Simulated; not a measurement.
# O on MoS2 (001), part 3 of 4

Aim: for MoS2, prepare the clean (001) slab, then compare the adsorption sites of O.

DFT PBE+D3(BJ), scalar-relativistic, plane waves, PAW. The steps go on from the part before.

**5. O at the top (S) site**

With the adsorbate the run is spin-polarised.

Contents of input.yaml:

```yaml
crystal:
  lattice:
    - [3.1493511262, 0.0, 0.0]
    - [-1.5746755631, 2.7274180808, 0.0]
    - [0.0, 0.0, 40.2678641539]
  atoms:
    - { symbol: S, position: [0.3333333333, 0.6666666667, 0.2110864377] }
    - { symbol: Mo, position: [0.6666666667, 0.3333333333, 0.2499726984] }
    - { symbol: S, position: [0.3333333333, 0.6666666667, 0.2888589589] }
    - { symbol: S, position: [0.6666666667, 0.3333333333, 0.3612155064] }
    - { symbol: Mo, position: [0.3333333333, 0.6666666667, 0.4001017671] }
    - { symbol: S, position: [0.6666666667, 0.3333333333, 0.4389880277] }
    - { symbol: S, position: [0.3333333333, 0.6666666667, 0.5113246316] }
    - { symbol: Mo, position: [0.6666666667, 0.3333333333, 0.5502099267] }
    - { symbol: S, position: [0.3333333333, 0.6666666667, 0.5890961259] }
    - { symbol: S, position: [0.6666666667, 0.3333333333, 0.661598571] }
    - { symbol: Mo, position: [0.3333333333, 0.6666666667, 0.700507001] }
    - { symbol: S, position: [0.6666666667, 0.3333333333, 0.7394482301] }
    - { symbol: O, position: [0.6666666667, 0.3333333333, 0.7821621916], spin: 2.0 }
basis:
  ecutwfc: 420
kpoints:
  mp_grid: { grid: [9, 9, 1] }
hamiltonian:
  xc: pbe
  dispersion: d3bj
scf:
  occupations: { method: gaussian, width: 0.05 }
output:
  forces: true
  eigenvalues: true
  populations: true
magnetization:
  spin_polarized: true
relax:
  adjacent_minimum: "off"
  f_tol: 0.03
  max_steps: 70
  constraints: [{ sites: [0, 1, 2, 3, 4, 5] }]
efield:
  axis: 3
  dipole_correction: true
  ramp_width: 0.04
```

Launch:

```
$ dft run input.yaml --threads 2 --pin off --max-ram 5120MiB --backend cpu --events-out ev --progress --plain --runs-dir out
```

The log of the run:

```text
Warning: RAYON_NUM_THREADS=2 ignored (pool sized by the plan → 2); use --threads N
Engine: dft, aarch64-unknown-linux-gnu
Pseudopotentials: kind: paw
Pseudopotential: S, paw, valence charge 6, recommended cutoff 420 eV (normal), S.paw
Pseudopotential: Mo, paw, valence charge 14, recommended cutoff 420 eV (normal), Mo.paw
Pseudopotential: O, paw, valence charge 6, recommended cutoff 420 eV (normal), O.paw
Functional definition: PBE
  parameter kappa = 0.804
  parameter beta = 0.06672455060314922
  exchange = pbe_x(kappa = kappa, mu = beta*pi^2/3)
  correlation = pbe_c(beta = beta)
Crystal: 13 atoms, lattice volume = 345.885 Å³
Basis set: ecut = 420 eV, 6687 PW (Γ), exchange–correlation on 48×48×540 points (8 copies of the dense FFT grid, shifted against one another)
Bands: 69, of which v1, the nominal top of the filled ones, is band 55 counted from 1 (54 counted from 0)
Symmetry: 6 space group operations
k-points: 12 of 81 (time reversal used)
Non-local potential: S, projectors of the file, l = 0: 2, l = 1: 2, l = 2: 2
Non-local potential: Mo, projectors of the file, l = 0: 3, l = 1: 2, l = 2: 2, l = 3: 1
Non-local potential: O, projectors of the file, l = 0: 2, l = 1: 2, l = 2: 1
PAW form: soft (Blöchl's): semilocal exchange-correlation on the pseudo side does not see the compensation charge
PAW one-centre angular grid: S, 110 points (default); XC on 64 Gauss nodes
PAW one-centre angular grid: Mo, 590 points (default); XC on 64 Gauss nodes
PAW one-centre angular grid: O, 110 points (default); XC on 64 Gauss nodes
Starting moments: Σ|m| = 2 μB on 1 of 13 sites
Initial wavefunctions: pseudopotential atomic-orbital guess
Functional: x = pbe(κ = 0.804, μ = 0.2195149727645171), c = pbe(β = 0.06672455060314922)
SCF iter   1: F=—  HF=-27623.131663 eV  |F-HF|=—  |Δ(HF+E_count)|=         —  Δρ=4.72e-2 (↑3.88e-2 ↓4.72e-2)  dr2=2.76e1  dr2_m=1.73e0  M=0.152 μB ∫|m|=0.756 μB  β_m=0.32  ethr=3.10e-3  p=0.000 e·Å  D=8.37e-8 V/Å  ΔV_dip=-0.00 eV  dr2_dipole=9.23e-2  V_vac-E_F(+/−)=5.26/5.26 eV  ⟨swp⟩=9.8  Hψ=8061  notcnv=0
Mixer restart at iter 1: flushing history
efield: sawtooth ramp at fractional position 0.9766 (placed from the atoms, in the widest stretch of the axis that holds none; the zero of the levels goes with the place), width 0.0400; the density the first Hamiltonian is built on has a dipole p = 0.000 e·Å; the dipole correction subtracts the counter field D = 8.37e-8 V/Å, which shifts the + side's vacuum level by -0.00 eV against the − side's; the planar-averaged density in the ramp window peaks in size at 6.2e-7 e/Å³
preconditioner: auto → LDOS  [metal: Δε(μ)=0.047 eV  Ē_g=8.768 eV  σ=0.050 eV  W_gap=0.44  n_scr=28 (ndim 8)  ℏωp=17.5 eV  f_vac=0.363  D(μ)=0.96/eV (n_scr^D=8)]
spin=Collinear: LDOS preconditioning applied to the charge; magnetization (m = ρ↑ − ρ↓) channel mixes plain (no charge-response kernel on spin).
SCF iter   2: F=—  HF=-27620.737807 eV  |F-HF|=—  |Δ(HF+E_count)|=    2.39e0  Δρ=2.77e-2 (↑2.27e-2 ↓2.77e-2)  dr2=1.20e1  dr2_m=1.05e0  M=0.000 μB ∫|m|=0.687 μB  β_m=0.31  ethr=3.10e-3  p=0.041 e·Å  D=2.13e-2 V/Å  ΔV_dip=-0.86 eV  dr2_dipole=5.19e-1  V_vac-E_F(+/−)=5.84/6.69 eV  ⟨swp⟩=3.5  Hψ=3744  notcnv=0  defer=157  κ⁻¹=1.0e0(r=1)
preconditioner: auto → Resta (q_TF=auto, 2.254 Å⁻¹)  ε∞=5.7  [insulator: Δε(μ)=0.176 eV  Ē_g=8.126 eV  σ=0.050 eV  W_gap=0.99  n_scr=28 (ndim 8)  ℏωp=17.6 eV  f_vac=0.364  D(μ)=0.04/eV (n_scr^D=0)  ε∞_Penn≈5.7  vacuum switching on, ρ_ref=4.8e-3 e/Å³]
spin=Collinear: Resta preconditioning applied to the charge; magnetization (m = ρ↑ − ρ↓) channel mixes plain (no charge-response kernel on spin).
density mixer auto → broyden: gapped, with many states about μ (density of states about μ 0.35 of a free-electron gas's, 28 screened modes)
SCF iter   3: F=—  HF=-27620.114910 eV  |F-HF|=—  |Δ(HF+E_count)|=   6.23e-1  Δρ=1.97e-2 (↑1.85e-2 ↓1.97e-2)  dr2=2.31e0  dr2_m=7.10e-1  M=0.000 μB ∫|m|=0.667 μB  β_m=0.30  ethr=3.10e-3  p=-0.036 e·Å  D=-1.90e-2 V/Å  ΔV_dip=0.77 eV  dr2_dipole=8.07e-2  V_vac-E_F(+/−)=6.64/5.87 eV  ⟨swp⟩=2.8  Hψ=2625  notcnv=0  defer=147  κ⁻¹=3.2e-2(r=2)
SCF iter   4: F=—  HF=-27620.176251 eV  |F-HF|=—  |Δ(HF+E_count)|=   6.13e-2  Δρ=1.13e-2 (↑1.13e-2 ↓9.74e-3)  dr2=5.66e-1  dr2_m=2.38e-1  M=0.000 μB ∫|m|=0.480 μB  β_m=0.30  ethr=2.10e-3  p=-0.095 e·Å  D=-4.96e-2 V/Å  ΔV_dip=2.00 eV  dr2_dipole=1.31e-2  V_vac-E_F(+/−)=7.52/5.52 eV  ⟨swp⟩=3.0  Hψ=2841  notcnv=0  defer=132  κ⁻¹=4.6e-3(r=3)
SCF iter   5: F=—  HF=-27620.179123 eV  |F-HF|=—  |Δ(HF+E_count)|=   2.87e-3  Δρ=4.76e-3 (↑4.76e-3 ↓3.07e-3)  dr2=6.18e-2  dr2_m=3.65e-2  M=0.000 μB ∫|m|=0.262 μB  β_m=0.52  ethr=5.15e-4  p=-0.143 e·Å  D=-7.49e-2 V/Å  ΔV_dip=3.02 eV  dr2_dipole=1.27e-5  V_vac-E_F(+/−)=8.16/5.15 eV  ⟨swp⟩=2.8  Hψ=2890  notcnv=0  defer=139  κ⁻¹=1.9e-4(r=4)
SCF iter   6: F=—  HF=-27620.224789 eV  |F-HF|=—  |Δ(HF+E_count)|=         —  Δρ=1.83e-3 (↑1.83e-3 ↓1.76e-3)  dr2=2.35e-2  dr2_m=6.68e-3  M=0.000 μB ∫|m|=0.107 μB  β_m=0.33  ethr=5.62e-5  p=-0.151 e·Å  D=-7.92e-2 V/Å  ΔV_dip=3.19 eV  dr2_dipole=3.34e-4  V_vac-E_F(+/−)=8.25/5.06 eV  ⟨swp⟩=2.5  Hψ=3128  notcnv=0  defer=140  κ⁻¹=1.9e-4(r=4)
SCF iter   7: F=—  HF=-27620.224935 eV  |F-HF|=—  |Δ(HF+E_count)|=   1.46e-4  Δρ=1.22e-3 (↑1.04e-3 ↓1.22e-3)  dr2=4.50e-3  dr2_m=2.72e-3  M=0.000 μB ∫|m|=0.076 μB  β_m=0.30  ethr=2.13e-5  p=-0.155 e·Å  D=-8.13e-2 V/Å  ΔV_dip=3.27 eV  dr2_dipole=3.17e-5  V_vac-E_F(+/−)=8.26/4.99 eV  ⟨swp⟩=2.2  Hψ=2356  notcnv=0  defer=138  κ⁻¹=2.3e-5(r=5)
SCF iter   8: F=—  HF=-27620.226531 eV  |F-HF|=—  |Δ(HF+E_count)|=   1.60e-3  Δρ=4.63e-4 (↑4.03e-4 ↓4.63e-4)  dr2=1.31e-3  dr2_m=2.52e-4  M=0.000 μB ∫|m|=0.026 μB  β_m=0.30  ethr=4.09e-6  p=-0.159 e·Å  D=-8.31e-2 V/Å  ΔV_dip=3.35 eV  dr2_dipole=1.17e-5  V_vac-E_F(+/−)=8.25/4.91 eV  ⟨swp⟩=2.7  Hψ=2837  notcnv=0  defer=138  κ⁻¹=3.4e-6(r=6)
SCF iter   9: F=—  HF=-27620.226688 eV  |F-HF|=—  |Δ(HF+E_count)|=   1.57e-4  Δρ=2.06e-4 (↑2.06e-4 ↓1.94e-4)  dr2=2.57e-4  dr2_m=6.18e-5  M=0.000 μB ∫|m|=0.014 μB  β_m=0.30  ethr=1.19e-6  p=-0.159 e·Å  D=-8.33e-2 V/Å  ΔV_dip=3.35 eV  dr2_dipole=5.56e-8  V_vac-E_F(+/−)=8.25/4.89 eV  ⟨swp⟩=2.0  Hψ=2542  notcnv=0  defer=138  κ⁻¹=2.1e-6(r=7)
SCF iter  10: F=—  HF=-27620.226803 eV  |F-HF|=—  |Δ(HF+E_count)|=   1.15e-4  Δρ=7.50e-5 (↑7.50e-5 ↓6.27e-5)  dr2=4.41e-5  dr2_m=3.75e-6  M=0.000 μB ∫|m|=0.004 μB  β_m=0.30  ethr=2.34e-7  p=-0.160 e·Å  D=-8.38e-2 V/Å  ΔV_dip=3.37 eV  dr2_dipole=1.29e-6  V_vac-E_F(+/−)=8.25/4.87 eV  ⟨swp⟩=2.5  Hψ=2753  notcnv=0  defer=138  κ⁻¹=6.6e-8(r=8)
SCF iter  11: F=—  HF=-27620.226832 eV  |F-HF|=—  |Δ(HF+E_count)|=   2.94e-5  Δρ=4.66e-5 (↑4.66e-5 ↓3.05e-5)  dr2=3.11e-5  dr2_m=1.41e-6  M=0.000 μB ∫|m|=0.001 μB  β_m=0.30  ethr=4.01e-8  p=-0.161 e·Å  D=-8.43e-2 V/Å  ΔV_dip=3.40 eV  dr2_dipole=2.31e-6  V_vac-E_F(+/−)=8.26/4.86 eV  ⟨swp⟩=3.2  Hψ=3424  notcnv=0  defer=138  κ⁻¹=1.4e-7(r=8)
SCF iter  12: F=—  HF=-27620.226830 eV  |F-HF|=—  |Δ(HF+E_count)|=   1.84e-6  Δρ=2.18e-5 (↑2.18e-5 ↓2.11e-5)  dr2=4.91e-6  dr2_m=6.54e-7  M=0.000 μB ∫|m|=0.001 μB  β_m=0.30  ethr=2.83e-8  p=-0.162 e·Å  D=-8.46e-2 V/Å  ΔV_dip=3.41 eV  dr2_dipole=1.45e-9  V_vac-E_F(+/−)=8.27/4.86 eV  ⟨swp⟩=2.0  Hψ=2349  notcnv=0  defer=138  κ⁻¹=1.1e-6(r=8)
SCF iter  13: F=—  HF=-27620.226831 eV  |F-HF|=—  |Δ(HF+E_count)|=   1.10e-6  Δρ=1.29e-5 (↑1.29e-5 ↓1.02e-5)  dr2=1.01e-6  dr2_m=1.72e-7  M=0.000 μB ∫|m|=0.000 μB  β_m=0.30  ethr=4.46e-9  p=-0.162 e·Å  D=-8.46e-2 V/Å  ΔV_dip=3.41 eV  dr2_dipole=2.80e-8  V_vac-E_F(+/−)=8.27/4.86 eV  ⟨swp⟩=2.2  Hψ=2456  notcnv=0  defer=138  κ⁻¹=3.6e-7(r=8)
SCF iter  14: F=—  HF=-27620.226832 eV  |F-HF|=—  |Δ(HF+E_count)|=   7.59e-7  Δρ=1.27e-5 (↑7.59e-6 ↓1.27e-5)  dr2=3.78e-6  dr2_m=7.36e-8  M=0.000 μB ∫|m|=0.000 μB  β_m=0.30  ethr=9.18e-10  p=-0.162 e·Å  D=-8.47e-2 V/Å  ΔV_dip=3.41 eV  dr2_dipole=2.51e-7  V_vac-E_F(+/−)=8.27/4.85 eV  ⟨swp⟩=10.0  Hψ=6666  notcnv=0  κ⁻¹=2.2e-5(r=8)
SCF iter  15: F=-27620.226831 eV  HF=-27620.226832 eV  |F-HF|=2.93e-7  |Δ(HF+E_count)|=   1.63e-7  Δρ=4.38e-6 (↑4.38e-6 ↓3.40e-6)  dr2=3.45e-7  dr2_m=5.49e-9  M=0.000 μB ∫|m|=0.000 μB  ethr=9.18e-10  p=-0.162 e·Å  D=-8.47e-2 V/Å  ΔV_dip=3.41 eV  dr2_dipole=3.19e-8  V_vac-E_F(+/−)=8.27/4.85 eV  ⟨swp⟩=3.4  Hψ=3949  notcnv=0
WARN: the starting moments were not kept: the SCF closed with an absolute magnetisation of 1.6e-4 μB, where they sum to 2 μB in size (1 site). That is at most 0.1 of that sum. Measured as dr2_m measures the in/out step, that magnetisation stands 4.6e-9 eV from none, at or under the dr2_threshold of 2.3e-5 eV: it is no larger than a step whose dr2_m would equal this threshold. The system may hold no moment; this SCF shows only that its start led to no more than that. To try another start: raise the starting moments (crystal.atoms[].spin, magnetization.per_species, magnetization.initial_magnetization, or on a non-collinear deck that types none of these the spinor_matrix: blocks that start its atoms; where the total moment is fixed, keep their sum and leave initial_magnetization as it is; typed ones take the place of any that the run laid by itself, positive ones on a crystal's lanthanoids without a Hubbard term where scf.initial_density.shell_occupations: [] is typed) or, if the notice of its spin-set hold's release reads "site moments contracting" or "site moments show no strong build", lengthen the hold (scf.mixing.spin_hold: { on: { confirm: 4 } }). Each may lead to a state that holds a moment. A second SCF, from the converged charge density, with the starting moments and any scf.initial_density.shell_occupations laid on it anew, would have followed, and was not run: the deck does not ask for one (magnetization.retry_lost_moments is false, the default). To let it run, set magnetization.retry_lost_moments: true and run the deck again, where that key's refused combinations let it; where memory then withholds it, that run's warning says so.
SCF 1 converged in 15 iterations: F = -27620.226831 eV  dr2 = 3.45e-7
relax step   1: F+E_penalty+E_count = -27620.22683149 eV  Δ(F+E_penalty+E_count) = +0.000e0 eV  max|allowed force component| = 6.342e0 eV/Å  Δτ_max = 0.0000 Å  (15 SCF iters, dr2 threshold 2.25e-5 eV, accepted)
[... from here on, the SCF cycles and remarks between the steps are left out ...]
relax step   2: F+E_penalty+E_count = -27620.87122457 eV  Δ(F+E_penalty+E_count) = -6.444e-1 eV  max|allowed force component| = 5.137e0 eV/Å  Δτ_max = 0.1139 Å  (9 SCF iters, dr2 threshold 1.00e-4 eV, accepted)
relax step   3: F+E_penalty+E_count = -27620.29333113 eV  Δ(F+E_penalty+E_count) = +5.779e-1 eV  max|allowed force component| = 1.555e1 eV/Å  Δτ_max = 0.1985 Å  (10 SCF iters, dr2 threshold 1.00e-4 eV, rejected (line search))
relax step   4: F+E_penalty+E_count = -27621.26379941 eV  Δ(F+E_penalty+E_count) = -3.926e-1 eV  max|allowed force component| = 1.416e0 eV/Å  Δτ_max = 0.0950 Å  (14 SCF iters, accepted)
relax step   5: F+E_penalty+E_count = -27621.27007927 eV  Δ(F+E_penalty+E_count) = -6.280e-3 eV  max|allowed force component| = 8.659e-1 eV/Å  Δτ_max = 0.0652 Å  (8 SCF iters, dr2 threshold 1.00e-4 eV, accepted)
relax step   6: F+E_penalty+E_count = -27621.28381125 eV  Δ(F+E_penalty+E_count) = -1.373e-2 eV  max|allowed force component| = 1.155e-2 eV/Å  Δτ_max = 0.0330 Å  (5 SCF iters, dr2 threshold 5.70e-5 eV, accepted)
relax step   7: F+E_penalty+E_count = -27621.28381392 eV  Δ(F+E_penalty+E_count) = -2.665e-6 eV  max|allowed force component| = 1.085e-2 eV/Å  Δτ_max = 0.0000 Å  (5 SCF iters, accepted)
SCF converged after 5 iterations
Stability not checked: this state was not tested for a lower state beside it, because the mixer in use, unlike msr1, does not test its closes by its own steps (another_mixer; see scf.mixing.algorithm and scf.lower_state_search)
Magnetization: 0.0000 μB (55.0000 up, 55.0000 down)
Absolute magnetization: 0.0000 μB (∫|ρ↑−ρ↓|, with the PAW one-centre terms)
Spin contamination: 0.0000 ħ² per cell (⟨S²⟩ above its minimum at these occupations)
Per-site moments (μB) at R_I (Å): [(-6.383892918628906e-10, 0.9898346349414091), (1.9895328308503498e-9, 0.9898346327735623), (9.519367460113896e-10, 0.9898346327735623), (-3.2798441424784527e-9, 0.9898346349414091), (3.4857873764532097e-9, 0.9898346338574853), (-7.495945565846481e-10, 0.9898346338574853), (7.816485854483115e-8, 0.9899726873171087), (-1.164331124641748e-9, 0.9899315138754236), (-7.391938432535582e-8, 0.9899315138754236), (1.4263190123003542e-7, 0.9894552022793182), (-2.409726882683131e-7, 0.9799293438778336), (-3.5755768401174946e-8, 0.6059091619381889), (1.9405172904101478e-7, 0.6059091619381889)]
Free energy (F): -27621.283814 eV
Harris-Foulkes:  -27621.283814 eV  (|F-HF|=6.88e-9)
Internal energy: -27621.283814 eV  (E = F + TS)
E sigma→0 (E₀):  -27621.283814 eV
Fermi energy:    4.873661 eV
Dipole field:    D = -0.069608 V/Å  (p = -0.133054 e·Å, saw-weighted, corrected)
Work function:   Φ+ = 7.5824 eV   Φ− = 4.7795 eV
Levels:          The Fermi level and band energies are counted from a zero that moves with the ramp; work functions are not
--- Per-component energies (eV) ---
  E_band       = -1333.676694
  E_kinetic    = 2808.864947
  E_local      = -131048.505116  (includes V_loc(G=0)·N_el)
  E_nonlocal   = 844.743682
  E_hartree    = 64214.977300
  E_xc         = -1590.084636
  E_vxc        = -1717.384488  (∫ρ·V_xc dr)
  E_paw        = -17764.651454  (= ΣΔE_a)
  E_vpaw       = -649.817145  (= ΣTr[D̂ρ^β])
  E_aug_tail   = 0.002529  (compensation charges beyond the density's cutoff)
  E_efield     = 0.004631  (sawtooth field / dipole correction)
  E_vefield    = -1.509631  (∫n·V_field dr)
  E_ewald      = 54918.412079
  E_disp       = -5.047777  (pairwise vdW)
  E_smearing   = -0.000000  (= −TS)
  E_closure    = -0.000000  (closes the sum)
  Σ components = -27621.283814   (vs F -27621.283814, Δ=0.00e0)
--- Forces (eV/Å), atoms counted from 1 ---
  atom   1  S      0.00000000     0.00000000    -0.04499011
  atom   2  Mo     0.00000000     0.00000000     0.02412941
  atom   3  S      0.00000000     0.00000000     0.01667789
  atom   4  S      0.00000000    -0.00000000     0.00145896
  atom   5  Mo     0.00000000     0.00000000     0.00273667
  atom   6  S      0.00000000    -0.00000000     0.00626362
  atom   7  S      0.00000000     0.00000000     0.00175554
  atom   8  Mo     0.00000000     0.00000000    -0.00067456
  atom   9  S      0.00000000     0.00000000    -0.00115426
  atom  10  S      0.00000000    -0.00000000    -0.00809059
  atom  11  Mo     0.00000000    -0.00000000    -0.00471803
  atom  12  S      0.00000000    -0.00000000     0.01085343
  atom  13  O      0.00000000    -0.00000000    -0.00426898
  max |Σ_I F_I| component: 2.10e-5 eV/Å
--- Band table (eV; the first three rows and the last of 24) ---
  k-point 0 ↑: bands = ["-57.0970", "-57.0970", "-57.0944", "-56.8683", "-31.2583", "-31.2581", "-31.2556", "-31.0507", "-31.0138", "-31.0138", "-31.0135", "-31.0135", "-31.0102", "-31.0102", "-30.8332", "-30.8332", "-17.0805", "-10.6353", "-10.5312", "-10.3999", "-10.1950", "-9.3729", "-9.1690", "-8.9912", "-8.3960", "-2.5324", "-2.3270", "-1.9965", "-1.6122", "-0.0699", "0.1158", "0.1158", "1.0832", "1.1304", "1.1304", "1.1392", "1.1392", "1.1461", "1.1461", "1.5988", "1.5988", "1.7577", "2.2448", "2.2448", "2.2696", "2.2696", "2.2887", "2.2887", "2.4993", "2.9471", "2.9471", "3.1597", "3.7662", "4.1607", "4.3795", "6.5387", "6.5387", "6.5473", "6.5473", "6.5709", "6.5709", "6.6168", "6.6168", "6.7309", "6.7309", "6.8120", "6.8120", "6.8753", "6.8753"]
[... 3 lines left out ...]
--- Relaxed structure (7 steps of the walk, 6 accepted, 0 SCFs on fresh bases) ---
  F+E_penalty+E_count = -27621.28381392 eV   max|allowed force component| = 1.085e-2 eV/Å
  atoms:
    - { symbol: S, position: [0.33333333333333315, 0.6666666666666667, 0.21108643769999993] }
    - { symbol: Mo, position: [0.6666666666666665, 0.3333333333333333, 0.24997269839999994] }
    - { symbol: S, position: [0.33333333333333315, 0.6666666666666667, 0.28885895889999996] }
    - { symbol: S, position: [0.6666666666666665, 0.3333333333333333, 0.36121550639999994] }
    - { symbol: Mo, position: [0.33333333333333315, 0.6666666666666667, 0.40010176709999995] }
    - { symbol: S, position: [0.6666666666666665, 0.3333333333333333, 0.4389880276999999] }
    - { symbol: S, position: [0.33333333333333315, 0.6666666666666667, 0.5116717916325023] }
    - { symbol: Mo, position: [0.6666666666666665, 0.3333333333333333, 0.5505707874931257] }
    - { symbol: S, position: [0.33333333333333315, 0.6666666666666667, 0.5894659854052736] }
    - { symbol: S, position: [0.6666666666666665, 0.3333333333333333, 0.662045070436562] }
    - { symbol: Mo, position: [0.33333333333333315, 0.6666666666666667, 0.7008963165982716] }
    - { symbol: S, position: [0.6666666666666665, 0.3333333333333333, 0.7388624263673372] }
    - { symbol: O, position: [0.6666666666666665, 0.3333333333333333, 0.7753399184437445] }
--- Löwdin populations: 13 sites ---
  site symbol       q [e]    m [muB]
     0      S      6.0552    -0.0000
     1     Mo     13.6863     0.0000
     2      S      6.0558     0.0000
     3      S      6.0539    -0.0000
     4     Mo     13.6912     0.0000
     5      S      6.0542    -0.0000
     6      S      6.0545     0.0000
     7     Mo     13.6910     0.0000
     8      S      6.0538    -0.0000
     9      S      6.0779     0.0000
    10     Mo     13.8624    -0.0000
    11      S      5.1033    -0.0000
    12      O      6.5407     0.0000
  spilling = 0.009271 (of n_electrons = 110.000000)
```

It took 5.7 min on 2 threads of Arm Neoverse V2, shared host; peak memory 0.94 GiB.

The steps of the relaxation:

```
step  E - E(step 1) (eV/cell)  largest force component (eV/Å)
   1                   0.0000                          6.3423
   2                  -0.6444                          5.1369
   3                  -0.0665                         15.5485
   4                  -1.0370                          1.4162
   5                  -1.0432                          0.8659
   6                  -1.0570                          0.0115
   7                  -1.0570                          0.0109
```

Step 1 is the start. Step 3 was tried and not accepted.

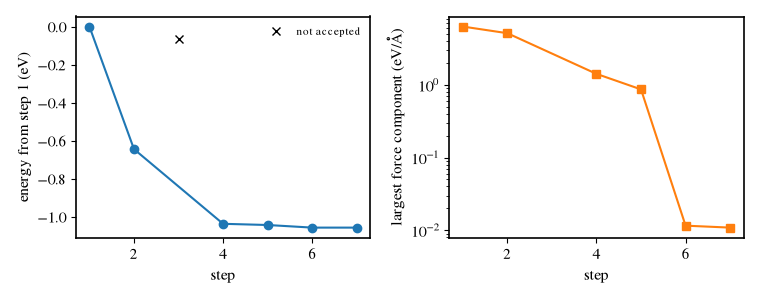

Energy and largest force along the relaxation.

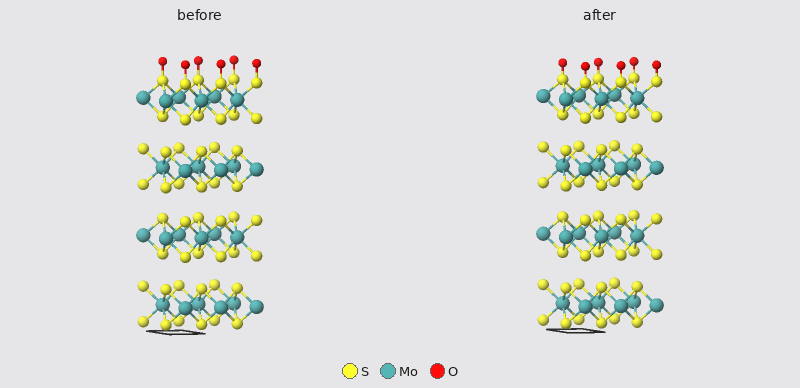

Before and after, at one scale.

This gives gap on the mesh 0.99 eV; ionisation potential 8.08 eV (top face), 5.27 eV (bottom face); electron affinity 7.08 eV (top face), 4.28 eV (bottom face); dipole along +c -0.133 e·Å per cell.

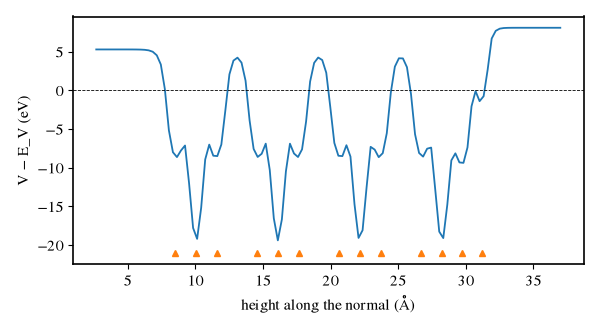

Plane-averaged electrostatic potential energy of an electron across the slab, counted from the valence-band top; triangles mark the atomic planes. The flat parts are the vacuum levels.

Per atom:

```
atom  Löwdin electrons
  S1              6.06
 Mo2             13.69
  S3              6.06
  S4              6.05
 Mo5             13.69
  S6              6.05
  S7              6.05
 Mo8             13.69
  S9              6.05
 S10              6.08
Mo11             13.86
 S12              5.10
 O13              6.54
```

The Löwdin counts miss 1.02 of the 110 electrons, which the atomic orbitals do not span, so they are no charges.

(Continued in part 4 of 4.)
